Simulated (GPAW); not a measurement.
# The F K absorption edge of Rb₂SiF₆

Rb₂SiF₆ in the cubic space group Fm3̄m, with a = 8.353 Å. The nearest neighbour of the absorbing F atom is Si at 1.70 Å. GPAW gave the spectrum, with LDA and dipole transitions into the empty bands. One of the 9 atoms of the repeated cell carries a full core hole. The lines are broadened by a Gaussian of 0.9 eV full width that widens to 3.5 eV at 25 eV.

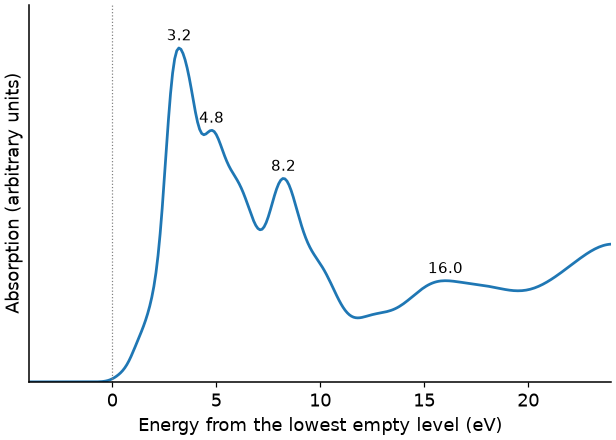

The dipole rule lets the 1s electron go into empty p states of the F atom alone. The curve peaks 3.2 eV above the lowest empty level; further maxima stand at 4.8 eV, 8.2 eV and 16.0 eV. Half of the greatest height is reached at 2.4 eV. Only 5.9 Å part a hole from its images, so a larger cell could change the shape somewhat. The structure is taken as given: this run doesn't tell whether it is the form that the compound takes at room conditions.

Unless a measurement is named, the values are calculated.

Run times and hardware (GPAW, LDA, Rb2SiF6, 9 atoms, cutoff 500 eV), all on 2 MPI ranks of Arm Neoverse V2, shared host:

| run | k-mesh | spectrum's k-mesh | empty bands | core hole | wall time |
| --- | --- | --- | --- | --- | --- |
| SCF | 5×5×5 | – | – | – | 21 s |
| core-level spectrum | 4×4×4 | 5×5×5 | 90 | FCH | 86 s |
